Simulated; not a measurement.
TiW3: single-point calculation

System: TiW3 (Pm-3m, 8 atoms in the cell).
Method: DFT PBE, scalar-relativistic, plane waves, PAW, no spin polarisation.

The structure was made by a generator, so it may or may not be a known phase. Figures and captions count atoms from 1; the log counts them from 0 in places.

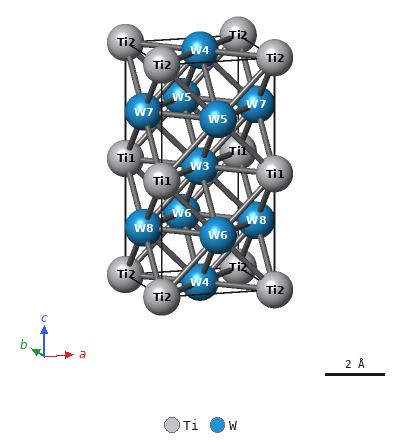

**Figure 1.** The structure (ball-and-stick view of the cell of the calculation, seen slightly off an axis; atoms are numbered from 1 in the order of the input). Near neighbours in the crystal (not all of them lie inside the picture): Ti has 12 W at 2.86 Å; W has 4 Ti at 2.86 Å and 8 W at 2.86 Å.

## Input file
```yaml
crystal:
  lattice:
    - [-4.0413808677, 0.0, 0.0]
    - [0.0, 0.0, -4.0413808677]
    - [0.0, -8.0827617355, 0.0]
  atoms:
    - { symbol: Ti, position: [0.0, 0.0, 0.5] }
    - { symbol: Ti, position: [0.0, 0.0, 0.0] }
    - { symbol: W, position: [0.5, 0.5, 0.5] }
    - { symbol: W, position: [0.5, 0.5, 0.0] }
    - { symbol: W, position: [0.5, 1.0, 0.75] }
    - { symbol: W, position: [0.5, 1.0, 0.25] }
    - { symbol: W, position: [0.0, 0.5, 0.75] }
    - { symbol: W, position: [0.0, 0.5, 0.25] }
basis:
  ecutwfc: 420
kpoints:
  mp_grid: { grid: [6, 6, 4] }
hamiltonian:
  xc: pbe
scf:
  occupations: { method: gaussian, width: 0.2 }
  lower_state_search: "off"
output:
  forces: true
  stress: true
  eigenvalues: true
```

Run on 1 thread of Intel Xeon @ 2.70GHz, 189 GiB of memory available, shared host.

Run as:
```bash
dft run input.yaml --threads 1 --pin off --max-ram 2560MiB --backend cpu --events-out ev --progress --plain --runs-dir out
```

## What the program printed
```
Engine: dft, x86_64-unknown-linux-gnu
Pseudopotentials: kind: paw
Pseudopotential: Ti, paw, valence charge 12, recommended cutoff 420 eV (normal), Ti.paw
Pseudopotential: W, paw, valence charge 14, recommended cutoff 420 eV (normal), W.paw
Functional definition: PBE
  parameter kappa = 0.804
  parameter beta = 0.06672455060314922
  exchange = pbe_x(kappa = kappa, mu = beta*pi^2/3)
  correlation = pbe_c(beta = beta)
Crystal: 8 atoms, lattice volume = 132.014 Å³
Basis set: ecut = 420 eV, 2587 PW (Γ), exchange–correlation on 60×60×120 points (8 copies of the dense FFT grid, shifted against one another)
Bands: 65, of which v1, the nominal top of the filled ones, is band 54 counted from 1 (53 counted from 0)
Symmetry: 32 space group operations
Space group: Pm-3m (ITA 221), of the structure as read, at distance tolerance 5.1e-5 Å
k-points: 30 of 144
Non-local potential: Ti, projectors of the file, l = 0: 3, l = 1: 2, l = 2: 3, l = 3: 1
Non-local potential: W, projectors of the file, l = 0: 3, l = 1: 2, l = 2: 2, l = 3: 1
PAW form: soft (Blöchl's): semilocal exchange-correlation on the pseudo side does not see the compensation charge
PAW one-centre angular grid: Ti, 590 points (default); XC on 64 Gauss nodes
PAW one-centre angular grid: W, 590 points (default); XC on 64 Gauss nodes
Initial density: superposition of atomic densities (neutral atoms: chi_scale 0, normalization atom), corrected by the library's trained network
Initial wavefunctions: pseudopotential atomic-orbital guess
Functional: x = pbe(κ = 0.804, μ = 0.2195149727645171), c = pbe(β = 0.06672455060314922)
SCF iter   1: F=—  HF=-67305.263241 eV  |F-HF|=—  |Δ(HF+E_count)|=         —  Δρ=5.54e-3  dr2=9.58e-2  ethr=1.77e-3  ⟨swp⟩=4.4  Hψ=6892  notcnv=0
preconditioner: auto → Kerker (q_TF=auto, 2.639 Å⁻¹)  [metal: Δε(μ)=0.014 eV  Ē_g=3.836 eV  σ=0.200 eV  W_gap=0.04  n_scr=38 (ndim 8)  ℏωp=21.4 eV  f_vac=0.000  D(μ)=11.25/eV (n_scr^D=150)]
SCF iter   2: F=—  HF=-67305.253752 eV  |F-HF|=—  |Δ(HF+E_count)|=   9.49e-3  Δρ=2.62e-3  dr2=2.17e-2  ethr=8.87e-5  ⟨swp⟩=1.0  Hψ=2250  notcnv=0
SCF iter   3: F=—  HF=-67305.250896 eV  |F-HF|=—  |Δ(HF+E_count)|=   2.86e-3  Δρ=4.32e-4  dr2=3.67e-4  ethr=2.01e-5  ⟨swp⟩=2.0  Hψ=2164  notcnv=0
SCF iter   4: F=—  HF=-67305.250812 eV  |F-HF|=—  |Δ(HF+E_count)|=   8.38e-5  Δρ=1.07e-4  dr2=1.77e-5  ethr=3.39e-7  ⟨swp⟩=2.1  Hψ=2639  notcnv=0
SCF iter   5: F=—  HF=-67305.250723 eV  |F-HF|=—  |Δ(HF+E_count)|=   8.87e-5  Δρ=2.64e-5  dr2=8.21e-7  ethr=1.64e-8  ⟨swp⟩=2.0  Hψ=2626  notcnv=0
SCF iter   6: F=-67305.250723 eV  HF=-67305.250723 eV  |F-HF|=2.69e-8  |Δ(HF+E_count)|=   2.35e-8  Δρ=4.86e-6  dr2=4.28e-8  ethr=9.26e-11  ⟨swp⟩=8.8  Hψ=7405  notcnv=0
SCF 1 converged in 6 iterations: F = -67305.250723 eV  dr2 = 4.28e-8
  greatest PAW one-centre occupation: 1.000 electrons in one spin orbital (limit 2), on the W atom at site 3 (counted from 0), in its partial waves of l = 0
```

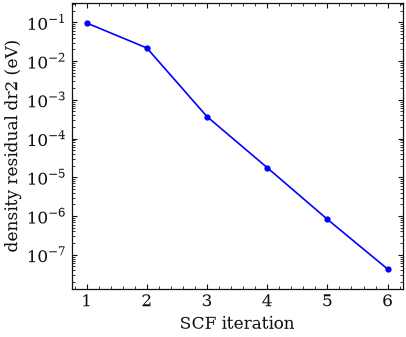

**Figure 2.** Convergence of the self-consistent field: density residual dr2 against the SCF iteration. The residual falls at every step.

```
SCF converged after 6 iterations
Free energy (F): -67305.250723 eV
Harris-Foulkes:  -67305.250723 eV  (|F-HF|=2.69e-8)
Internal energy: -67305.025801 eV  (E = F + TS)
E sigma→0 (E₀):  -67305.138262 eV
Entropy (-TS):   -0.224922 eV (-28.115 meV/atom)
Fermi energy:    19.415310 eV
--- Per-component energies (eV) ---
  E_band       = -880.693780
  E_kinetic    = 3236.785955
  E_local      = -5357.702637  (includes V_loc(G=0)·N_el)
  E_nonlocal   = 20.197402
  E_hartree    = 1990.867298
  E_xc         = -1793.028980
  E_vxc        = -1672.137238  (∫ρ·V_xc dr)
  E_paw        = -53469.028644  (= ΣΔE_a)
  E_vpaw       = -1089.569948  (= ΣTr[D̂ρ^β])
  E_aug_tail   = -0.000098  (compensation charges beyond the density's cutoff)
  E_ewald      = -11933.116098
  E_smearing   = -0.224922  (= −TS)
  E_closure    = 0.000000  (closes the sum)
  Σ components = -67305.250723   (vs F -67305.250723, Δ=0.00e0)
--- Forces (eV/Å), atoms counted from 1 ---
  atom   1  Ti    -0.00000000     0.00000000     0.00000000
  atom   2  Ti     0.00000000     0.00000000     0.00000000
  atom   3  W     -0.00000000     0.00000000    -0.00000000
  atom   4  W     -0.00000000     0.00000000    -0.00000000
  atom   5  W      0.00000000     0.00000000     0.00000000
  atom   6  W      0.00000000     0.00000000     0.00000000
  atom   7  W      0.00000000     0.00000000     0.00000000
  atom   8  W      0.00000000     0.00000000     0.00000000
  max |Σ_I F_I| component: 5.09e-29 eV/Å
--- Stress (GPa, compression-positive) ---
        0.024297      -0.000000      -0.000000
       -0.000000       0.390280       0.000000
       -0.000000       0.000000       0.024297
  P = ⅓ Tr σ = 0.1463 GPa (1.463 kbar)
--- Band table (eV; the first three rows and the last of 30) ---
  k-point 0: bands = ["-54.2493", "-54.2157", "-54.1780", "-54.1465", "-54.1463", "-54.1445", "-37.0535", "-37.0531", "-18.8389", "-18.8389", "-18.8386", "-18.6930", "-18.6930", "-18.5043", "-18.4472", "-18.4320", "-18.4320", "-18.3747", "-18.3597", "-18.3596", "-18.3596", "-18.1621", "-18.1621", "-18.0850", "-18.0850", "-18.0847", "-13.3539", "-13.3286", "-13.3286", "-13.3147", "-13.3147", "-13.3138", "11.0161", "13.3767", "14.1996", "14.3923", "14.7495", "14.7548", "15.4554", "15.4564", "15.4564", "15.6894", "16.5152", "16.6164", "17.3994", "17.3994", "17.5956", "18.0365", "18.0365", "19.2932", "19.2932", "19.2941", "19.3453", "19.6660", "20.7813", "20.9907", "20.9907", "21.2676", "21.2676", "21.2678", "21.9526", "21.9530", "22.4096", "22.4097", "22.4097"]
  k-point 1: bands = ["-54.2459", "-54.2234", "-54.1703", "-54.1479", "-54.1465", "-54.1464", "-37.0534", "-37.0532", "-18.8223", "-18.8223", "-18.8121", "-18.7219", "-18.7219", "-18.6202", "-18.4129", "-18.4129", "-18.3725", "-18.3649", "-18.3649", "-18.3619", "-18.3272", "-18.1518", "-18.1518", "-18.1153", "-18.0968", "-18.0968", "-13.3480", "-13.3266", "-13.3266", "-13.3197", "-13.3167", "-13.3167", "11.2304", "12.7245", "14.3510", "14.7204", "14.8233", "14.9486", "15.4287", "15.5514", "15.6034", "15.6034", "16.2109", "16.2339", "16.7231", "16.7231", "17.9627", "18.8960", "18.8960", "19.0959", "19.3998", "19.3998", "19.5405", "20.2371", "20.3702", "20.3702", "21.3950", "21.5777", "21.5777", "21.6233", "21.7275", "21.7904", "22.0155", "22.0826", "22.0826"]
  k-point 2: bands = ["-54.2363", "-54.2363", "-54.1575", "-54.1575", "-54.1464", "-54.1464", "-37.0533", "-37.0533", "-18.7775", "-18.7775", "-18.7775", "-18.7775", "-18.7359", "-18.7359", "-18.3827", "-18.3827", "-18.3827", "-18.3827", "-18.3672", "-18.3672", "-18.2015", "-18.2015", "-18.1251", "-18.1251", "-18.1251", "-18.1251", "-13.3339", "-13.3339", "-13.3216", "-13.3216", "-13.3216", "-13.3216", "11.8412", "11.8412", "14.7061", "14.7061", "15.0153", "15.0153", "15.4904", "15.4904", "15.8284", "15.8284", "16.0360", "16.0360", "16.0360", "16.0360", "18.5855", "18.5855", "19.6596", "19.6596", "19.6596", "19.6596", "20.3262", "20.3262", "20.3262", "20.3262", "20.5256", "20.5256", "21.0991", "21.0991", "22.1948", "22.1948", "22.4992", "22.4992", "22.6353"]
  k-point 29: bands = ["-54.1808", "-54.1808", "-54.1808", "-54.1808", "-54.1777", "-54.1777", "-37.0527", "-37.0527", "-18.9633", "-18.9633", "-18.7733", "-18.7733", "-18.6790", "-18.6790", "-18.6790", "-18.6790", "-18.2339", "-18.2339", "-18.2003", "-18.2003", "-18.2003", "-18.2003", "-18.1085", "-18.1085", "-18.1080", "-18.1080", "-13.3277", "-13.3277", "-13.3238", "-13.3238", "-13.3238", "-13.3238", "14.7652", "14.7652", "14.7652", "14.7652", "14.9042", "14.9042", "15.2913", "15.2913", "18.0805", "18.0805", "18.0805", "18.0805", "18.3020", "18.3020", "18.9201", "18.9201", "18.9483", "18.9483", "18.9483", "18.9483", "19.0766", "19.0766", "19.1629", "19.1629", "19.1813", "19.1813", "19.5871", "19.5871", "19.5871", "19.5871", "20.0640", "20.0640", "22.9292"]
```

## Results in brief

| quantity | value |
| --- | --- |
| outcome | converged |
| space group (tolerance 0.01 Å) | Pm-3m (221) |
| electrons treated | 108 |
| free energy | −67305.2507 eV |
| Fermi energy | 19.415 eV |
| gap on the k-point mesh | none (metallic) |
| pressure | 0.15 GPa |
| largest force (length of the vector) | under 0.001 eV/Å |
| wall time | 13 s |
| peak memory | 0.54 GiB |

## Notes

Spin–orbit coupling is left out, which matters for W.
